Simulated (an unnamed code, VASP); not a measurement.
# ZnO (zincite) in two plane-wave programs

Wanted: the spread between two codes on one cell, functional and k mesh.

Calculated with the unnamed code; plane waves, with VASP 6.6.1 beside it; zone-centre phonons at r2SCAN.

## Step 1: Starting point

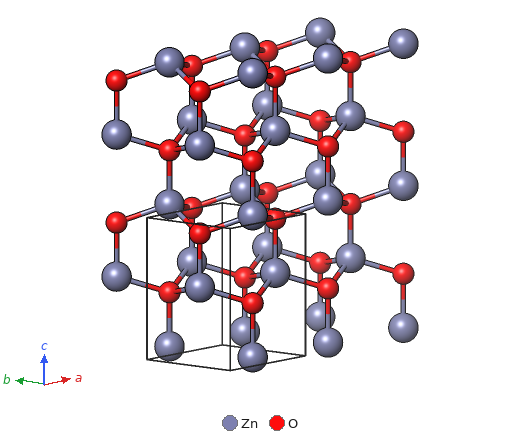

The cell as given, from a free direction (zinc blue, oxygen red). 3×2×2 cells are drawn. Some periodic images of atoms are drawn too.

As a file:

```cif
data_structure
_symmetry_space_group_name_H-M 'P6_3mc'
_symmetry_Int_Tables_number 186
_cell_length_a 3.2434
_cell_length_b 3.2434
_cell_length_c 5.2211
_cell_angle_alpha 90.000
_cell_angle_beta 90.000
_cell_angle_gamma 120.000
_cell_volume 47.57
loop_
_atom_site_label
_atom_site_type_symbol
_atom_site_symmetry_multiplicity
_atom_site_Wyckoff_symbol
_atom_site_fract_x
_atom_site_fract_y
_atom_site_fract_z
_atom_site_occupancy
Zn1 Zn 2 b 0.66667 0.33333 0.99942 1
O1 O 2 b 0.33333 0.66667 0.87959 1
```

## Step 2: unnamed code: zone-centre phonons, r2SCAN

The unnamed code runs on its default PAW (the set named soft_2) files.

Second derivatives magnify differences that forces hide, and they need a tight electronic threshold.

The input, input.yaml:

```yaml
crystal:
  lattice:
    - [3.243394228, 0.0, 0.0]
    - [-1.621697114, 2.8088617959, 0.0]
    - [0.0, 0.0, 5.2210845577]
  atoms:
    - { symbol: Zn, position: [0.6666666667, 0.3333333333, 0.9994206033] }
    - { symbol: Zn, position: [0.3333333333, 0.6666666667, 0.4994206033] }
    - { symbol: O, position: [0.3333333333, 0.6666666667, 0.8795893967] }
    - { symbol: O, position: [0.6666666667, 0.3333333333, 0.3795893967] }
hamiltonian:
  xc: r2scan
  pseudopotentials: { kind: paw }
kpoints:
  mp_grid: { grid: [12, 12, 6] }
scf:
  occupations: { method: gaussian, width: 0.03 }
phonons:
  method: dfpt
  qpoints: [[0, 0, 0]]
```

The run is started by

```bash
dft run input.yaml --threads 4 --pin off --max-ram 9216MiB --backend cpu --events-out ev --progress --plain --runs-dir out
```

Numbers of over 12 decimals in the logs are rounded to 6 here.

What it wrote:

```text
Engine: dft, x86_64-unknown-linux-gnu
Pseudopotentials: kind: paw
Pseudopotential: Zn, paw, valence charge 12, recommended cutoff 500 eV (meta_gga), Zn.paw
Pseudopotential: O, paw, valence charge 6, recommended cutoff 500 eV (meta_gga), O.paw
Functional definition: r2SCAN
  parameter k0 = 0.174
  parameter k1 = 0.065
  parameter a1 = 4.9479
  exchange = r2scan_x(k0 = k0, k1 = k1, a1 = a1)
  correlation = r2scan_c
Crystal: 4 atoms, lattice volume = 47.565 Å³
Basis set: ecut = 500 eV, 1189 PW (Γ), exchange–correlation on 144×144×240 points (216 copies of the dense FFT grid, shifted against one another)
Bands: 22, of which v1, the nominal top of the filled ones, is band 18 counted from 1 (17 counted from 0)
Symmetry: 12 space group operations
k-points: 242 of 864 (irreducible under 2 space group operations, time reversal used)
Non-local potential: Zn, projectors of the file, l = 0: 2, l = 1: 2, l = 2: 3, l = 3: 1
Non-local potential: O, projectors of the file, l = 0: 2, l = 1: 2, l = 2: 1
PAW form: soft (Blöchl's): semilocal exchange-correlation on the pseudo side does not see the compensation charge
PAW frozen core: Zn, regenerated for the run's functional (the file was generated under x = pbe(κ = 0.804, μ = 0.219515), c = pbe(β = 0.066725))
PAW frozen core: O, regenerated for the run's functional (the file was generated under x = pbe(κ = 0.804, μ = 0.219515), c = pbe(β = 0.066725))
PAW one-centre angular grid: Zn, 590 points (default); XC on 261 of its mesh's 2673 points in the sphere
PAW one-centre angular grid: O, 302 points (default); XC on 160 Gauss nodes
Initial density: superposition of atomic densities (neutral atoms: chi_scale 0, normalization atom), corrected by the library's trained network
Initial wavefunctions: pseudopotential atomic-orbital guess
Functional: x = r2scan, c = r2scan; τ floored in thin density (d = 2e-4 eV/Å³)
SCF iter   1: F=—  HF=-7789.832183 eV  |F-HF|=—  |Δ(HF+E_count)|=         —  Δρ=2.02e-2  dr2=9.45e-2  dr2_τ=9.85e-2  ethr=1.77e-3  ⟨swp⟩=5.9  Hψ=23732  notcnv=0
preconditioner: auto → Resta (q_TF=auto, 2.605 Å⁻¹)  ε∞=6.6  [insulator: Δε(μ)=1.370 eV  Ē_g=13.669 eV  σ=0.030 eV  W_gap=1.00  n_scr=22 (ndim 8)  ℏωp=32.3 eV  f_vac=0.034  D(μ)=0.00/eV (n_scr^D=0)  ε∞_Penn≈6.6]
SCF iter   2: F=—  HF=-7789.855846 eV  |F-HF|=—  |Δ(HF+E_count)|=   2.37e-2  Δρ=4.93e-3  dr2=9.36e-3  dr2_τ=6.73e-4  ethr=2.63e-4  ⟨swp⟩=2.4  Hψ=12204  notcnv=0
SCF iter   3: F=—  HF=-7789.853251 eV  |F-HF|=—  |Δ(HF+E_count)|=   2.60e-3  Δρ=4.76e-3  dr2=5.38e-3  dr2_τ=2.13e-4  ethr=2.60e-5  ⟨swp⟩=2.0  Hψ=10164  notcnv=0
SCF iter   4: F=—  HF=-7789.852062 eV  |F-HF|=—  |Δ(HF+E_count)|=   1.19e-3  Δρ=5.47e-4  dr2=1.15e-4  dr2_τ=2.72e-5  ethr=1.50e-5  ⟨swp⟩=3.0  Hψ=9687  notcnv=0
SCF iter   5: F=—  HF=-7789.852139 eV  |F-HF|=—  |Δ(HF+E_count)|=   7.64e-5  Δρ=2.95e-4  dr2=2.40e-5  dr2_τ=2.07e-6  ethr=3.19e-7  ⟨swp⟩=2.4  Hψ=9482  notcnv=0
SCF iter   6: F=—  HF=-7789.852162 eV  |F-HF|=—  |Δ(HF+E_count)|=   2.34e-5  Δρ=4.65e-5  dr2=1.22e-6  dr2_τ=1.90e-8  ethr=6.67e-8  ⟨swp⟩=2.0  Hψ=8490  notcnv=0
SCF iter   7: F=—  HF=-7789.852162 eV  |F-HF|=—  |Δ(HF+E_count)|=   2.95e-7  Δρ=1.76e-5  dr2=1.28e-7  dr2_τ=8.56e-9  ethr=3.38e-9  ⟨swp⟩=2.0  Hψ=9261  notcnv=0
SCF iter   8: F=—  HF=-7789.852162 eV  |F-HF|=—  |Δ(HF+E_count)|=   2.32e-8  Δρ=1.16e-5  dr2=6.14e-8  dr2_τ=4.80e-9  ethr=3.54e-10  ⟨swp⟩=2.0  Hψ=9680  notcnv=0
SCF iter   9: F=—  HF=-7789.852162 eV  |F-HF|=—  |Δ(HF+E_count)|=   1.27e-8  Δρ=3.44e-6  dr2=5.42e-9  dr2_τ=1.30e-10  ethr=1.70e-10  ⟨swp⟩=2.3  Hψ=7352  notcnv=0
SCF iter  10: F=—  HF=-7789.852162 eV  |F-HF|=—  |Δ(HF+E_count)|=   1.14e-9  Δρ=1.19e-6  dr2=5.94e-10  dr2_τ=1.77e-11  ethr=1.50e-11  ⟨swp⟩=2.3  Hψ=7908  notcnv=0
SCF iter  11: F=-7789.852162 eV  HF=-7789.852162 eV  |F-HF|=7.28e-12  |Δ(HF+E_count)|=  1.43e-10  Δρ=9.11e-8  dr2=4.10e-12  dr2_τ=1.11e-13  ethr=1.00e-12  ⟨swp⟩=4.4  Hψ=28767  notcnv=0
SCF 1 converged in 11 iterations: F = -7789.852162 eV  dr2 = 4.10e-12
  greatest PAW one-centre occupation: 0.987 electrons in one spin orbital (limit 2), on the Zn atom at site 1 (counted from 0), in its partial waves of l = 2
DFPT response loops at Γ: preconditioner auto → Resta (q_TF=auto, 2.605 Å⁻¹)  ε∞=7.0 (no band partly filled); β = 1.00, the filter's whole step (`scf.mixing.beta` (0.50) is not read by the response loops at its default; to damp them type it under 1.00, their step now; it binds the ground state too); Broyden in place of MSR1
SCF converged after 11 iterations
Free energy (F): -7789.852162 eV
Harris-Foulkes:  -7789.852162 eV  (|F-HF|=7.28e-12)
Internal energy: -7789.852162 eV  (E = F + TS)
E sigma→0 (E₀):  -7789.852162 eV
Fermi energy:    7.478634 eV
--- Per-component energies (eV) ---
  E_band       = 46.735878
  E_kinetic    = 612.421128
  E_local      = -4016.424139  (includes V_loc(G=0)·N_el)
  E_nonlocal   = 1342.562642
  E_hartree    = 1657.129676
  E_xc         = -392.599565
  E_vxc        = -315.547391  (∫ρ·V_xc dr)
  E_paw        = -4029.104626  (= ΣΔE_a)
  E_vpaw       = -909.682507  (= ΣTr[D̂ρ^β])
  E_aug_tail   = 0.001782  (compensation charges beyond the density's cutoff)
  E_vtau       = 19.145035  (kinetic-family band-sum trace: ∫τ·v_τ [+ j·A + Jᵃ·Aᵃ] dr)
  E_ewald      = -2963.409941
  E_core_change = -0.429119  (= ΣΔE_core)
  E_smearing   = -0.000000  (= −TS)
  E_closure    = 0.000000  (closes the sum)
  Σ components = -7789.852162   (vs F -7789.852162, Δ=0.00e0)
--- Band table (eV; the first three rows and the last of 242) ---
  k-point 0: bands = [... 14 lower, 6.0604, 6.7683, 6.8645, 6.8645, 8.0923, 12.7207, 15.6752, 20.5891]
  k-point 1: bands = [... 14 lower, 6.1155, 6.2678, 6.8120, 6.8120, 8.6844, 12.4512, 15.9158, 20.5903]
  k-point 2: bands = [... 14 lower, 6.2653, 6.2653, 6.6677, 6.6677, 9.7138, 11.7487, 16.5935, 19.1449]
  k-point 241: bands = [... 14 lower, 4.6291, 4.6291, 5.5648, 5.5648, 13.8909, 13.8909, 16.3578, 16.3578]
--- Phonons (Γ-DFPT): 4 representative perturbations + reference, on 242 of 864 k-points (Σ response iterations 32) ---
  k mesh reduced under 2 symmetry operations, with k and −k counted as one. Each operation leaves every solved perturbation unchanged. A smaller set is not considered because the functional reads the kinetic-energy density
  ASR residual: 2.569e-4 → 0.000e0 eV/Å²; symmetrization residual: 6.147e-6 eV/Å²
  ASR residual per site (eV/Å²): 2.57e-4 2.57e-4 1.45e-4 1.45e-4
  Γ frequencies (cm⁻¹): 0.00 0.00 0.00 93.45 93.45 256.58 367.62 393.35 393.35 424.62 424.62 537.23
  non-analytic LO–TO correction: not included (Born effective charges unavailable; polar crystals: no LO–TO splitting at Γ)
--- Phonons (arbitrary-q DFPT): 1 explicit q-point ---
  q = [0, 0, 0] (of the zone-centre solve; hermiticity 1.06e-6, symmetrization 1.56e-7): -0.00 0.00 0.00 93.45 93.45 256.58 367.62 393.35 393.35 424.62 424.62 537.23
  sum rule: each row above includes the acoustic sum rule's correction from the zone centre's row sums; it moved no ω² by more than (1.57 cm⁻¹)²
```

Elapsed: 1.8 min, on 4 threads of Intel Xeon at 2.60GHz (Ice Lake), shared host; peak memory 2.2 GiB.

(Continued in part 2 of 2.)

[Lines on the potential files, build, host, timing and source positions are cut from VASP's logs without a mark.]

[Logs are printed without paths, hosts, clocks, repeated set-up lines and the standing remarks that a program may print on its own settings, such as how far it seeks lower states.]

[Hosts, paths, dates, database ids (printed as entryN), source tags and the programs' standing remarks are cut or masked in the printed files.]
